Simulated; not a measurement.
## Preparing LiNbF6 (R-3) as a host crystal

Aim: the runs on the perfect crystal LiNbF6 (R-3) that a defect calculation needs first.

Calculated with an electronic-structure code; plane-wave PAW DFT, PBEsol; single point of the host's primitive cell on a dense mesh, in the first sound run; inputs show where later runs differ.

**1. The starting structure**

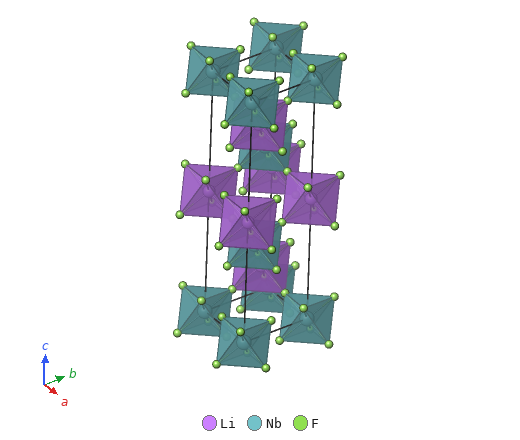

The starting structure, seen slightly off an axis (lithium purple, niobium teal, fluorine green). This picture shows the conventional cell, with its axes. Some periodic images of atoms are drawn too.

**2. Primitive cell on a dense mesh**

A dense mesh gives the host's converged energy, against which the supercell's sampling is tested.

Contents of dense/input.yaml:

```yaml
crystal:
  lattice:
    - [2.7791415804, 1.6045381562, 4.5412116279]
    - [-2.7791415804, 1.6045381562, 4.5412116279]
    - [0.0, -3.2090762625, 4.5412116455]
  atoms:
    - { symbol: Li, position: [0.5, 0.5, 0.5] }
    - { symbol: Nb, position: [1.0, 0.0, 0.0] }
    - { symbol: F, position: [0.2419393005, 0.7603123105, 0.7559413965] }
    - { symbol: F, position: [0.7603123105, 0.7559413965, 0.2419393005] }
    - { symbol: F, position: [0.7559413965, 0.2419393005, 0.7603123105] }
    - { symbol: F, position: [0.7580606995, 0.2396876895, 0.2440586035] }
    - { symbol: F, position: [0.2396876895, 0.2440586035, 0.7580606995] }
    - { symbol: F, position: [0.2440586035, 0.7580606995, 0.2396876895] }
basis:
  ecutwfc: 420
  xc_grid: 2
hamiltonian:
  xc: pbesol
kpoints:
  mp_grid: { grid: [6, 6, 6] }
scf:
  occupations: { method: fermi_dirac, width: 0.01 }
  max_iter: 80
```

Started as:

```console
$ dft run input.yaml --threads 4 --pin off --max-ram 7536MiB --backend cpu --events-out ev --progress --plain --runs-dir out
```

Numbers of over 12 decimals in the logs are rounded to 6 here.

Output:

```text
Engine: dft, aarch64-unknown-linux-gnu
Pseudopotentials: kind: paw
Pseudopotential: Li, paw, valence charge 3, recommended cutoff 420 eV (normal), Li.paw
Pseudopotential: Nb, paw, valence charge 13, recommended cutoff 420 eV (normal), Nb.paw
Pseudopotential: F, paw, valence charge 7, recommended cutoff 420 eV (normal), F.paw
Functional definition: PBEsol
  exchange = pbesol_x
  correlation = pbesol_c
Crystal: 8 atoms, lattice volume = 121.502 Å³
Basis set: ecut = 420 eV, 2421 PW (Γ), exchange–correlation on 80×80×80 points (8 copies of the dense FFT grid, shifted against one another)
Bands: 37, of which v1, the nominal top of the filled ones, is band 29 counted from 1 (28 counted from 0)
Symmetry: 6 space group operations
Space group: R-3 (ITA 148), of the structure as read, at distance tolerance 5.0e-5 Å
k-points: 40 of 216
Non-local potential: Li, projectors of the file, l = 0: 3, l = 1: 2, l = 2: 1
Non-local potential: Nb, projectors of the file, l = 0: 3, l = 1: 2, l = 2: 2, l = 3: 1
Non-local potential: F, projectors of the file, l = 0: 2, l = 1: 2, l = 2: 1
PAW form: soft (Blöchl's): semilocal exchange-correlation on the pseudo side does not see the compensation charge
PAW frozen core: Nb, regenerated for the run's functional, and the local potential with it (the file was generated under x = pbe(κ = 0.804, μ = 0.219515), c = pbe(β = 0.066725))
PAW frozen core: F, regenerated for the run's functional, and the local potential with it (the file was generated under x = pbe(κ = 0.804, μ = 0.219515), c = pbe(β = 0.066725))
PAW one-centre angular grid: Li, 110 points (default); XC on 64 Gauss nodes
PAW one-centre angular grid: Nb, 590 points (default); XC on 64 Gauss nodes
PAW one-centre angular grid: F, 110 points (default); XC on 64 Gauss nodes
Initial density: superposition of atomic densities (neutral atoms: chi_scale 0, normalization atom), corrected by the library's trained network
Initial wavefunctions: pseudopotential atomic-orbital guess
Functional: x = pbesol(κ = 0.804, μ = 0.123457), c = pbesol(β = 0.046)
SCF iter   1: F=—  HF=-9509.603099 eV  |F-HF|=—  |Δ(HF+E_count)|=         —  Δρ=1.40e-2  dr2=1.82e-1  ethr=1.77e-3  ⟨swp⟩=6.9  Hψ=6363  notcnv=0
preconditioner: auto → Resta (q_TF=auto, 2.412 Å⁻¹)  ε∞=3.5  [insulator: Δε(μ)=5.226 eV  Ē_g=14.884 eV  σ=0.010 eV  W_gap=1.00  n_scr=26 (ndim 8)  ℏωp=23.3 eV  f_vac=0.285  D(μ)=0.00/eV (n_scr^D=0)  ε∞_Penn≈3.5]
SCF iter   2: F=—  HF=-9509.563673 eV  |F-HF|=—  |Δ(HF+E_count)|=   3.94e-2  Δρ=4.38e-3  dr2=1.85e-2  ethr=3.13e-4  ⟨swp⟩=2.0  Hψ=2671  notcnv=0  defer=63
SCF iter   3: F=—  HF=-9509.559401 eV  |F-HF|=—  |Δ(HF+E_count)|=   4.27e-3  Δρ=8.85e-4  dr2=7.55e-4  ethr=3.20e-5  ⟨swp⟩=2.0  Hψ=2388  notcnv=0  defer=23
automatic band count: iteration 3 solves 36 bands in place of 37: the levels show a gap, and the empty bands left out lie too high to hold charge; the band table lists the bands solved (type scf.n_extra_bands for more)
SCF iter   4: F=—  HF=-9509.559336 eV  |F-HF|=—  |Δ(HF+E_count)|=   6.45e-5  Δρ=1.81e-4  dr2=4.65e-5  ethr=1.30e-6  ⟨swp⟩=2.0  Hψ=2834  notcnv=0  defer=23
SCF iter   5: F=—  HF=-9509.559354 eV  |F-HF|=—  |Δ(HF+E_count)|=   1.84e-5  Δρ=1.41e-4  dr2=1.43e-5  ethr=8.03e-8  ⟨swp⟩=2.3  Hψ=2645  notcnv=0  defer=23
SCF iter   6: F=—  HF=-9509.559349 eV  |F-HF|=—  |Δ(HF+E_count)|=   5.07e-6  Δρ=3.29e-5  dr2=9.72e-7  ethr=2.47e-8  ⟨swp⟩=3.0  Hψ=3062  notcnv=0  defer=23
SCF iter   7: F=-9509.559350 eV  HF=-9509.559350 eV  |F-HF|=1.32e-8  |Δ(HF+E_count)|=   1.49e-7  Δρ=5.17e-6  dr2=3.57e-8  ethr=2.09e-10  ⟨swp⟩=3.0  Hψ=3186  notcnv=0
SCF 1 converged in 7 iterations: F = -9509.559350 eV  dr2 = 3.57e-8
  greatest PAW one-centre occupation: 1.000 electrons in one spin orbital (limit 2), on the Li atom at site 0 (counted from 0), in its partial waves of l = 0
SCF converged after 7 iterations
Free energy (F): -9509.559350 eV
Harris-Foulkes:  -9509.559350 eV  (|F-HF|=1.32e-8)
Internal energy: -9509.559350 eV  (E = F + TS)
E sigma→0 (E₀):  -9509.559350 eV
Fermi energy:    1.671276 eV
--- Per-component energies (eV) ---
  E_band       = -719.026104
  E_kinetic    = 1647.585066
  E_local      = -6097.276370  (includes V_loc(G=0)·N_el)
  E_nonlocal   = 523.618178
  E_hartree    = 2274.976588
  E_xc         = -654.221723
  E_vxc        = -830.868155  (∫ρ·V_xc dr)
  E_paw        = -4196.591963  (= ΣΔE_a)
  E_vpaw       = -512.048722  (= ΣTr[D̂ρ^β])
  E_aug_tail   = 0.012299  (compensation charges beyond the density's cutoff)
  E_ewald      = -3008.104790
  E_core_change = 0.443365  (= ΣΔE_core)
  E_smearing   = -0.000000  (= −TS)
  E_closure    = -0.000000  (closes the sum)
  Σ components = -9509.559350   (vs F -9509.559350, Δ=0.00e0)
```

It took 3.7 s on 4 threads of Arm Neoverse V1, shared host; peak memory 0.49 GiB; 9.5 s of CPU time.

In the SCF lines HF is the Harris–Foulkes energy and dr2 the Hartree energy of the density residual, in eV; the loop may stop once dr2 is under the threshold and the program's other checks hold. Hψ counts applications of the Hamiltonian.

**3. Self-consistent run**

This step: plane-wave PAW DFT, PBEsol; single point of the defect-free supercell, a test of its k-points.

System of this step: LiNbF6 (R-3). The cell holds 64 atoms: 8 Li, 8 Nb and 48 F. Cell: a = 11.121 Å, b = 11.121 Å, c = 11.121 Å, α = 60.0°, β = 60.0°, γ = 60.0°.

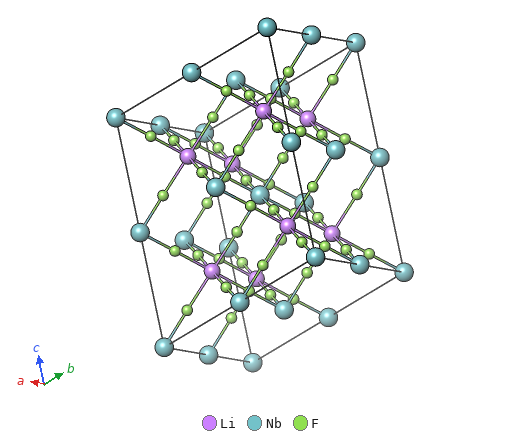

The cell of this step (lithium purple, niobium teal, fluorine green). Bonds to atoms that aren't drawn are left out. Some periodic images of atoms are drawn too.

Contents of pristine.sampling/input.yaml:

```yaml
crystal:
  lattice:
    - [5.5582831608, 3.2090763124, 9.0824232558]
    - [-5.5582831608, 3.2090763124, 9.0824232558]
    - [0.0, -6.4181525251, 9.0824232911]
  atoms:
    - { symbol: Li, position: [0.25, 0.25, 0.25] }
    - { symbol: Nb, position: [0.0, 0.0, 0.0] }
    - { symbol: F, position: [0.1209696502, 0.3801561552, 0.3779706982] }
    - { symbol: F, position: [0.3801561552, 0.3779706982, 0.1209696502] }
    - { symbol: F, position: [0.3779706982, 0.1209696502, 0.3801561552] }
    - { symbol: F, position: [0.3790303498, 0.1198438448, 0.1220293018] }
    - { symbol: F, position: [0.1198438448, 0.1220293018, 0.3790303498] }
    - { symbol: F, position: [0.1220293018, 0.3790303498, 0.1198438448] }
    - { symbol: Li, position: [0.25, 0.25, 0.75] }
    - { symbol: Nb, position: [0.0, 0.0, 0.5] }
    - { symbol: F, position: [0.1209696502, 0.3801561552, 0.8779706982] }
    - { symbol: F, position: [0.3801561552, 0.3779706982, 0.6209696502] }
    - { symbol: F, position: [0.3779706982, 0.1209696502, 0.8801561552] }
    - { symbol: F, position: [0.3790303498, 0.1198438448, 0.6220293018] }
    - { symbol: F, position: [0.1198438448, 0.1220293018, 0.8790303498] }
    - { symbol: F, position: [0.1220293018, 0.3790303498, 0.6198438448] }
    - { symbol: Li, position: [0.25, 0.75, 0.25] }
    - { symbol: Nb, position: [0.0, 0.5, 0.0] }
    - { symbol: F, position: [0.1209696502, 0.8801561552, 0.3779706982] }
    - { symbol: F, position: [0.3801561552, 0.8779706982, 0.1209696502] }
    - { symbol: F, position: [0.3779706982, 0.6209696502, 0.3801561552] }
    - { symbol: F, position: [0.3790303498, 0.6198438448, 0.1220293018] }
    - { symbol: F, position: [0.1198438448, 0.6220293018, 0.3790303498] }
    - { symbol: F, position: [0.1220293018, 0.8790303498, 0.1198438448] }
    - { symbol: Li, position: [0.25, 0.75, 0.75] }
    - { symbol: Nb, position: [0.0, 0.5, 0.5] }
    - { symbol: F, position: [0.1209696502, 0.8801561552, 0.8779706982] }
    - { symbol: F, position: [0.3801561552, 0.8779706982, 0.6209696502] }
    - { symbol: F, position: [0.3779706982, 0.6209696502, 0.8801561552] }
    - { symbol: F, position: [0.3790303498, 0.6198438448, 0.6220293018] }
    - { symbol: F, position: [0.1198438448, 0.6220293018, 0.8790303498] }
    - { symbol: F, position: [0.1220293018, 0.8790303498, 0.6198438448] }
    - { symbol: Li, position: [0.75, 0.25, 0.25] }
    - { symbol: Nb, position: [0.5, 0.0, 0.0] }
    - { symbol: F, position: [0.6209696502, 0.3801561552, 0.3779706982] }
    - { symbol: F, position: [0.8801561552, 0.3779706982, 0.1209696502] }
    - { symbol: F, position: [0.8779706982, 0.1209696502, 0.3801561552] }
    - { symbol: F, position: [0.8790303498, 0.1198438448, 0.1220293018] }
    - { symbol: F, position: [0.6198438448, 0.1220293018, 0.3790303498] }
    - { symbol: F, position: [0.6220293018, 0.3790303498, 0.1198438448] }
    - { symbol: Li, position: [0.75, 0.25, 0.75] }
    - { symbol: Nb, position: [0.5, 0.0, 0.5] }
    - { symbol: F, position: [0.6209696502, 0.3801561552, 0.8779706982] }
    - { symbol: F, position: [0.8801561552, 0.3779706982, 0.6209696502] }
    - { symbol: F, position: [0.8779706982, 0.1209696502, 0.8801561552] }
    - { symbol: F, position: [0.8790303498, 0.1198438448, 0.6220293018] }
    - { symbol: F, position: [0.6198438448, 0.1220293018, 0.8790303498] }
    - { symbol: F, position: [0.6220293018, 0.3790303498, 0.6198438448] }
    - { symbol: Li, position: [0.75, 0.75, 0.25] }
    - { symbol: Nb, position: [0.5, 0.5, 0.0] }
    - { symbol: F, position: [0.6209696502, 0.8801561552, 0.3779706982] }
    - { symbol: F, position: [0.8801561552, 0.8779706982, 0.1209696502] }
    - { symbol: F, position: [0.8779706982, 0.6209696502, 0.3801561552] }
    - { symbol: F, position: [0.8790303498, 0.6198438448, 0.1220293018] }
    - { symbol: F, position: [0.6198438448, 0.6220293018, 0.3790303498] }
    - { symbol: F, position: [0.6220293018, 0.8790303498, 0.1198438448] }
    - { symbol: Li, position: [0.75, 0.75, 0.75] }
    - { symbol: Nb, position: [0.5, 0.5, 0.5] }
    - { symbol: F, position: [0.6209696502, 0.8801561552, 0.8779706982] }
    - { symbol: F, position: [0.8801561552, 0.8779706982, 0.6209696502] }
    - { symbol: F, position: [0.8779706982, 0.6209696502, 0.8801561552] }
    - { symbol: F, position: [0.8790303498, 0.6198438448, 0.6220293018] }
    - { symbol: F, position: [0.6198438448, 0.6220293018, 0.8790303498] }
    - { symbol: F, position: [0.6220293018, 0.8790303498, 0.6198438448] }
basis:
  ecutwfc: 420
  xc_grid: 2
hamiltonian:
  xc: pbesol
kpoints:
  mp_grid: { grid: [1, 1, 1], shift: [0.25, 0.25, 0.25] }
scf:
  occupations: { method: fermi_dirac, width: 0.01 }
  max_iter: 80
```

Output:

```text
[...]
Crystal: 64 atoms, lattice volume = 972.017 Å³
Basis set: ecut = 420 eV, 18907 PW (Γ), exchange–correlation on 150×150×150 points (8 copies of the dense FFT grid, shifted against one another)
Bands: 296, of which v1, the nominal top of the filled ones, is band 232 counted from 1 (231 counted from 0)
Symmetry: 48 space group operations
[...]
k-points: 1
[...]
SCF iter   1: F=—  HF=-76076.744345 eV  |F-HF|=—  |Δ(HF+E_count)|=         —  Δρ=1.39e-2  dr2=1.42e0  ethr=1.77e-3  ⟨swp⟩=6.0  Hψ=1030  notcnv=0  defer=27
[...]
SCF iter   7: F=-76076.405264 eV  HF=-76076.405264 eV  |F-HF|=1.09e-7  |Δ(HF+E_count)|=   1.89e-6  Δρ=3.23e-6  dr2=1.82e-7  ethr=2.09e-10  ⟨swp⟩=3.0  Hψ=510  notcnv=0
SCF 1 converged in 7 iterations: F = -76076.405264 eV  dr2 = 1.82e-7
[...]
SCF converged after 7 iterations
Free energy (F): -76076.405264 eV
[...]
Internal energy: -76076.405264 eV  (E = F + TS)
E sigma→0 (E₀):  -76076.405264 eV
Fermi energy:    1.667380 eV
[...]
```

Elapsed: 7.4 s, on 4 threads; peak memory 1.6 GiB; 25 s of CPU time.

This step gave:

* energy over dense mesh: 0.001086 eV/atom

[end of part 1 of 3]

[Logs are printed without paths, hosts, clocks, repeated set-up lines and the standing remarks that a program may print on its own settings, such as how far it seeks lower states.]

[Hosts, paths, dates, database ids (printed as entryN), source tags and the programs' standing remarks are cut or masked in the printed files.]

[Runs of the host that timed out are not shown.]

[For some hosts the program warned that the k-mesh of the response run may be too coarse for force constants and the static dielectric constant; such warnings are not always shown.]
